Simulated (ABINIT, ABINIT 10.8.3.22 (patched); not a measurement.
# Completion of the band sum in GW: MgO (Fm-3m)

Can a closure trick stand in for empty bands in GW on MgO (Fm-3m)?

Main program and level: ABINIT 10.8.3.22 (patched build); PBE and many-body steps on it, plane waves.

### 1. Starting point

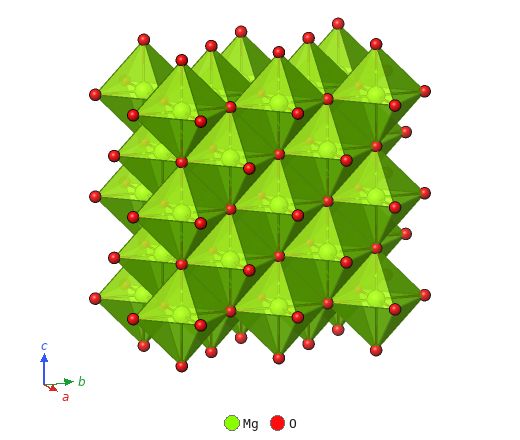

Start, viewed slightly off an axis; magnesium green, oxygen red. 1×2×2 cells are drawn. This picture shows the conventional cell, with its axes. Some periodic images of atoms are drawn too.

The cell and positions are those that the Materials Project relaxed with its own functionals (PBE, PBE+U or r2SCAN), kept fixed.

### 2. Empty states on the mesh, 4×4×4 mesh, 37 bands

This step: ABINIT 10.8.3.22 (patched build); DFT, PBE, plane waves, norm-conserving pseudopotentials.

The sums over transitions need many empty states on a uniform mesh; this step solves for them.

run.abi

```
acell 3*1.0 Angstrom
rprim 
  -0.000000000000 2.097001392700 2.097001392700
  2.097001392700 0.000000000000 2.097001392700
  2.097001392700 2.097001392700 0.000000000000
ntypat 2
znucl 12 8
natom 2
typat 1 2
xred 
  0.000000000000 0.000000000000 0.000000000000
  0.500000000000 0.500000000000 0.500000000000
pp_dirpath "pseudos"
pseudos "Mg.upf, O.upf"
ecut 38
ngkpt 4 4 4
nshiftk 1
shiftk 0 0 0
kptopt 1
chksymbreak 0
iscf -2
irdden 1
istwfk *1
nband 37
nbdbuf 4
tolwfr 1e-09
nstep 60
prtvol 0
indata_prefix "in"
outdata_prefix "out"
tmpdata_prefix "tmp"
```

Run with:

```bash
$ abinit run.abi > log
```

Numbers of over 12 decimals in the logs are rounded to 6 here.

The log of the run:

```text
.Version 10.8.3.22 of ABINIT. v10.8.2 released Aug 2026.

 Symmetries : space group Fm -3 m (#225); Bravais cF (face-center cubic)
[... echo of the input left out ...]
== DATASET  1 ==================================================================
-   mpi_nproc: 1, omp_nthreads: -1 (-1 if OMP is not activated)

--- !DatasetInfo
iteration_state: {dtset: 1, }
dimensions: {natom: 2, nkpt: 8, mband: 37, nsppol: 1, nspinor: 1, nspden: 1, mpw: 1411, }
cutoff_energies: {ecut:  38.0, pawecutdg:  -1.0, }
[...]
1.08114    1.08114    1.59906    1.59906    1.59906    1.62719    2.05588    2.05588
   2.05588    2.25286    2.25286    2.28687    2.28687    2.28687    2.43490    2.62740
   2.62740    2.86865    2.86878    2.86890    2.91451
 prteigrs : prtvol=0 or 1, do not print more k-points.

== END DATASET(S) ==============================================================
================================================================================

 -outvars: echo values of variables after computation  --------
            nband          37
             nkpt           8
          spgroup         225
 [... the other variables as echoed above ...]

 Calculation completed.
```

Elapsed: 5.1 s, on 1 MPI rank of Intel Xeon Platinum 8375C at 2.90GHz (Ice Lake), shared host; peak memory 0.06 GiB.

Numbers from this step:

```
gap                                                           : 4.895 eV
k of the valence top                                          : 0, 0, 0
k of the conduction bottom                                    : 0, 0, 0
least direct gap                                              : 4.895 eV
k points computed                                             : 8
lowest point of the top converged band, above the valence top : 60.2574 eV
```

On this mesh the gap is 4.895 eV.

The density comes from a self-consistent run that is not shown.

### 3. Screening, 4×4×4 mesh, 33 bands, screening to 152.4 eV

The RPA dielectric matrix is built and inverted for each q.

This step: RPA screening on PBE, plane waves, norm-conserving pseudopotentials.

Edit run.abi of step 2 so:

```diff
@@ -20,10 +20,11 @@
 chksymbreak 0
-iscf -2
-irdden 1
 istwfk *1
-nband 37
-nbdbuf 4
-tolwfr 1e-09
-nstep 60
-prtvol 0
+occopt 1
+irdwfk 1
+optdriver 3
+nband 33
+ecuteps 5.6
+inclvkb 2
+awtr 1
+symchi 1
 indata_prefix "in"
```

Run with:

```bash
$ abinit run.abi > log
```

The log of the run:

```text
.Version 10.8.3.22 of ABINIT. v10.8.2 released Aug 2026.

 Symmetries : space group Fm -3 m (#225); Bravais cF (face-center cubic)
[... echo of the input left out ...]
== DATASET  1 ==================================================================
-   mpi_nproc: 1, omp_nthreads: -1 (-1 if OMP is not activated)

--- !DatasetInfo
iteration_state: {dtset: 1, }
dimensions: {natom: 2, nkpt: 8, mband: 33, nsppol: 1, nspinor: 1, nspden: 1, mpw: 1411, }
cutoff_energies: {ecut:  38.0, pawecutdg:  -1.0, }
electrons: {nelect:   1.60000000E+01, charge:   0.00000000E+00, occopt:   1.00000000E+00, tsmear:   1.00000000E-02, }

 SCREENING: Calculation of the susceptibility and dielectric matrices

 Based on a program developped by R.W. Godby, V. Olevano, G. Onida, and L. Reining.
 Incorporated in ABINIT by V. Olevano, G.-M. Rignanese, and M. Torrent.
.Using double precision arithmetic ; gwpc =  8

[... cell and pseudopotentials left out ...]
--------------------------------------------------------------------------------

 ==== K-mesh for the wavefunctions ====
 Number of points in the irreducible wedge :     8
[... list of points left out ...]
 Together with 48 symmetry operations and time-reversal symmetry
 yields    64 points in the full Brillouin Zone.

 ==== Q-mesh for the screening function ====
 Number of points in the irreducible wedge :     8
[... list of points left out ...]
 Together with 48 symmetry operations and time-reversal symmetry
 yields    64 points in the full Brillouin Zone.

 setmesh: FFT mesh size selected  =    24x   24x   24
          total number of points  =        13824

 vcoul_init : cutoff-mode = AUXILIARY_FUNCTION
 q-points for optical limit:   1
     1)      0.000010    0.000020    0.000030

- screening: taking advantage of time-reversal symmetry
- Maximum band index for partially occupied states nbvw = 8
- Remaining bands to be divided among processors   nbcw = 25
- Number of bands treated by each node ~25

 Number of electrons calculated from density =   16.0000; Expected =   16.0000
 average of density, n =  0.128557
 r_s =    1.2291
 omega_plasma =   34.5863 [eV]

 calculating chi0 at frequencies [eV] :
  1    0.000000E+00    0.000000E+00
  2    0.000000E+00    3.458631E+01

--------------------------------------------------------------------------------
  q-point number  1        q = ( 0.000000, 0.000000, 0.000000) [r.l.u.]
--------------------------------------------------------------------------------
[... chi0 elements left out ...]
 For q-point:  0.000010 0.000020 0.000030
  dielectric constant =   3.1896
  dielectric constant without local fields =   3.3956

  Average fulfillment of the sum rule on Im[epsilon] for q-point    1 :     36.86  [%]
[... wings left out ...]
  q-point number  2        q = ( 0.250000, 0.000000, 0.000000) [r.l.u.]
--------------------------------------------------------------------------------
[... chi0 elements left out ...]
  Average fulfillment of the sum rule on Im[epsilon] for q-point    2 :     54.84  [%]

 [... 6 further q-points ...]
```

It took 6.4 s on 1 MPI rank; peak memory 0.12 GiB.

This step gave:

```yaml
eps_infinity_with_local_fields_on_this_mesh_along_the_program_s_q_direction: 3.190
the_same_without_local_fields: 3.396
plasma_frequency: 34.59 eV
plane_waves_in_the_screening_matrix: 65
```

Local fields lower ε∞ by 6 %. On a Γ-centred mesh this coarse the value itself is usually too large, while a short band sum pulls it down.

### 4. 33 bands

The self-energy is evaluated for the states that the input lists, and the levels follow from it, in one-shot runs by the linearised quasiparticle equation.

This step: G0W0 on PBE, plane waves, norm-conserving pseudopotentials.

Edit run.abi of step 3 so:

```diff
@@ -23,8 +23,15 @@
 irdwfk 1
-optdriver 3
+optdriver 4
 nband 33
+gwcalctyp 0
+ecutsigx 38
+symsigma 1
+nkptgw 1
+kptgw 
+  0.0000000000 0.0000000000 0.0000000000
+bdgw 
+  6 12
 ecuteps 5.6
-inclvkb 2
-awtr 1
-symchi 1
+irdscr 1
+ppmodel 1
 indata_prefix "in"
```

Run with:

```bash
$ abinit run.abi > log
```

The log of the run:

```text
.Version 10.8.3.22 of ABINIT. v10.8.2 released Aug 2026.

 Symmetries : space group Fm -3 m (#225); Bravais cF (face-center cubic)
[... echo of the input left out ...]
== DATASET  1 ==================================================================
-   mpi_nproc: 1, omp_nthreads: -1 (-1 if OMP is not activated)

--- !DatasetInfo
iteration_state: {dtset: 1, }
dimensions: {natom: 2, nkpt: 8, mband: 33, nsppol: 1, nspinor: 1, nspden: 1, mpw: 1411, }
cutoff_energies: {ecut:  38.0, pawecutdg:  -1.0, }
electrons: {nelect:   1.60000000E+01, charge:   0.00000000E+00, occopt:   1.00000000E+00, tsmear:   1.00000000E-02, }

 SIGMA: Calculation of the GW corrections

 Based on a program developped by R.W. Godby, V. Olevano, G. Onida, and L. Reining.
 Incorporated in ABINIT by V. Olevano, G.-M. Rignanese, and M. Torrent.
.Using double precision arithmetic ; gwpc =  8

[... cell and pseudopotentials left out ...]
--------------------------------------------------------------------------------

 ==== K-mesh for the wavefunctions ====
 Number of points in the irreducible wedge :     8
[... list of points left out ...]
 Together with 48 symmetry operations and time-reversal symmetry
 yields    64 points in the full Brillouin Zone.

 ==== Q-mesh for screening function ====
 Number of points in the irreducible wedge :     8
[... list of points left out ...]
 Together with 48 symmetry operations and time-reversal symmetry
 yields    64 points in the full Brillouin Zone.

 vcoul_init : cutoff-mode = AUXILIARY_FUNCTION
 q-points for optical limit:   1
     1)      0.000010    0.000020    0.000030
 setmesh: FFT mesh size selected  =    32x   32x   32
          total number of points  =        32768

 Number of electrons calculated from density =   16.0000; Expected =   16.0000
 average of density, n =  0.128557
 r_s =    1.2291
 omega_plasma =   34.5863 [eV]

 === KS Band Gaps ===
  >>>> For spin  1
   Minimum direct gap =   4.8948 [eV], located at k-point      :   0.0000  0.0000  0.0000
   Fundamental gap    =   4.8948 [eV], Top of valence bands at :   0.0000  0.0000  0.0000
                                       Bottom of conduction at :   0.0000  0.0000  0.0000
 SIGMA fundamental parameters:
 PLASMON POLE MODEL  1
 number of plane-waves for SigmaX                 1411
 number of plane-waves for SigmaC and W             65
 number of plane-waves for wavefunctions          1411
 number of bands                                    33
 number of independent spin polarizations            1
 number of spinorial components                      1
 number of k-points in IBZ                           8
 number of q-points in IBZ                           8
 number of symmetry operations                      48
 number of k-points in BZ                           64
 number of q-points in BZ                           64
 number of frequencies for dSigma/dE                 9
 frequency step for dSigma/dE [eV]                0.25
 number of omega for Sigma on real axis              0
 max omega for Sigma on real axis  [eV]           0.00
 zcut for avoiding poles [eV]                     0.10

 EPSILON^-1 parameters (SCR file):
 dimension of the eps^-1 matrix on file             65
 dimension of the eps^-1 matrix used                65
 number of plane-waves for wavefunctions          1411
 number of bands                                    33
 number of q-points in IBZ                           8
 number of frequencies                               2
 number of real frequencies                          1
 number of imag frequencies                          1

 matrix elements of self-energy operator (all in [eV])

 Perturbative Calculation

--- !SelfEnergy_ee
iteration_state: {dtset: 1, }
kpoint     : [   0.000,    0.000,    0.000, ]
spin       : 1
KS_gap     :    4.895
QP_gap     :    7.007
Delta_QP_KS:    2.112
data: !SigmaeeData |
     Band     E0 <VxcDFT>   SigX SigC(E0)      Z dSigC/dE  Sig(E)    E-E0       E
        6   4.841 -20.158 -25.612   4.366   0.810  -0.234 -21.040  -0.882   3.958
        7   4.841 -20.158 -25.612   4.366   0.810  -0.234 -21.040  -0.882   3.958
        8   4.841 -20.158 -25.612   4.366   0.810  -0.234 -21.040  -0.882   3.958
        9   9.736 -13.556  -8.781  -3.340   0.857  -0.167 -12.326   1.230  10.966
       10  20.877  -9.636  -3.703  -4.227   0.869  -0.151  -8.153   1.484  22.361
       11  20.877  -9.636  -3.703  -4.227   0.869  -0.151  -8.153   1.484  22.361
       12  20.877  -9.636  -3.703  -4.227   0.869  -0.151  -8.153   1.484  22.361

== END DATASET(S) ==============================================================
================================================================================

 -outvars: echo values of variables after computation  --------
           etotal      0.0000000000E+00
            nband          33
             nkpt           8
          spgroup         225
 [... the other variables as echoed above ...]

 Calculation completed.
```

The job ended after 2.1 s (1 MPI rank; peak memory 0.13 GiB).

This step gave:

```
G0W0 gap on the points computed              : 7.008 eV
starting gap on the mesh                     : 4.895 eV
k of the valence top                         : 0, 0, 0
k of the conduction bottom                   : 0, 0, 0
Z at the valence top                         : 0.81
Z at the conduction bottom                   : 0.857
least direct G0W0 gap on the computed points : 7.008 eV
```

The gap on the mesh goes from 4.89 eV to 7.01 eV, a correction of +2.11 eV.

### 5. Screening, 4×4×4 mesh, 16 bands, screening to 152.4 eV

This step: RPA screening on PBE, plane waves, norm-conserving pseudopotentials.

Edit run.abi of step 4 so:

```diff
@@ -23,15 +23,8 @@
 irdwfk 1
-optdriver 4
-nband 33
-gwcalctyp 0
-ecutsigx 38
-symsigma 1
-nkptgw 1
-kptgw 
-  0.0000000000 0.0000000000 0.0000000000
-bdgw 
-  6 12
+optdriver 3
+nband 16
 ecuteps 5.6
-irdscr 1
-ppmodel 1
+inclvkb 2
+awtr 1
+symchi 1
 indata_prefix "in"
```

Run with:

```bash
$ abinit run.abi > log
```

The log of the run:

```text
.Version 10.8.3.22 of ABINIT. v10.8.2 released Aug 2026.

 Symmetries : space group Fm -3 m (#225); Bravais cF (face-center cubic)
[... echo of the input left out ...]
== DATASET  1 ==================================================================
-   mpi_nproc: 1, omp_nthreads: -1 (-1 if OMP is not activated)

--- !DatasetInfo
iteration_state: {dtset: 1, }
dimensions: {natom: 2, nkpt: 8, mband: 16, nsppol: 1, nspinor: 1, nspden: 1, mpw: 1411, }
cutoff_energies: {ecut:  38.0, pawecutdg:  -1.0, }
electrons: {nelect:   1.60000000E+01, charge:   0.00000000E+00, occopt:   1.00000000E+00, tsmear:   1.00000000E-02, }

 SCREENING: Calculation of the susceptibility and dielectric matrices

 Based on a program developped by R.W. Godby, V. Olevano, G. Onida, and L. Reining.
 Incorporated in ABINIT by V. Olevano, G.-M. Rignanese, and M. Torrent.
.Using double precision arithmetic ; gwpc =  8

[... cell and pseudopotentials left out ...]
--------------------------------------------------------------------------------

 ==== K-mesh for the wavefunctions ====
 Number of points in the irreducible wedge :     8
[... list of points left out ...]
 Together with 48 symmetry operations and time-reversal symmetry
 yields    64 points in the full Brillouin Zone.

 ==== Q-mesh for the screening function ====
 Number of points in the irreducible wedge :     8
[... list of points left out ...]
 Together with 48 symmetry operations and time-reversal symmetry
 yields    64 points in the full Brillouin Zone.

 setmesh: FFT mesh size selected  =    24x   24x   24
          total number of points  =        13824

 vcoul_init : cutoff-mode = AUXILIARY_FUNCTION
 q-points for optical limit:   1
     1)      0.000010    0.000020    0.000030

- screening: taking advantage of time-reversal symmetry
- Maximum band index for partially occupied states nbvw = 8
- Remaining bands to be divided among processors   nbcw = 8
- Number of bands treated by each node ~8

 Number of electrons calculated from density =   16.0000; Expected =   16.0000
 average of density, n =  0.128557
 r_s =    1.2291
 omega_plasma =   34.5863 [eV]

 calculating chi0 at frequencies [eV] :
  1    0.000000E+00    0.000000E+00
  2    0.000000E+00    3.458631E+01

--------------------------------------------------------------------------------
  q-point number  1        q = ( 0.000000, 0.000000, 0.000000) [r.l.u.]
--------------------------------------------------------------------------------
[... chi0 elements left out ...]
 For q-point:  0.000010 0.000020 0.000030
  dielectric constant =   3.1323
  dielectric constant without local fields =   3.3008

  Average fulfillment of the sum rule on Im[epsilon] for q-point    1 :     11.18  [%]
[... wings left out ...]
  q-point number  2        q = ( 0.250000, 0.000000, 0.000000) [r.l.u.]
--------------------------------------------------------------------------------
[... chi0 elements left out ...]
  Average fulfillment of the sum rule on Im[epsilon] for q-point    2 :     30.65  [%]

 [... 6 further q-points ...]
```

Run time: 3 s. Hardware: 1 MPI rank; peak memory 0.1 GiB.

This step gave:

```yaml
eps_infinity_with_local_fields_on_this_mesh_along_the_program_s_q_direction: 3.132
the_same_without_local_fields: 3.301
plasma_frequency: 34.59 eV
plane_waves_in_the_screening_matrix: 65
```

(Part 1 of 2 ends here.)

[Paths, hosts, dates, memory and timing lines, banners, echoed tables and standing remarks are left out of the program output.]

[Logs are printed without paths, hosts, clocks, repeated set-up lines and the standing remarks that a program may print on its own settings, such as how far it seeks lower states.]

[Runs of the session that timed out or met a known fault of the program may be left out.]

[Hosts, paths, dates, database ids (printed as entryN), source tags and the programs' standing remarks are cut or masked in the printed files.]

[G0W0 gaps are taken among the corrected bands and points alone; a level outside them can change the order at an edge.]

[Where the unnamed code stands beside ABINIT at settings called matched, ABINIT's density can come from a denser mesh and the files from another edition; pairs whose starting gaps differed by over 0.03 eV were left out, so agreement reads better than it is.]
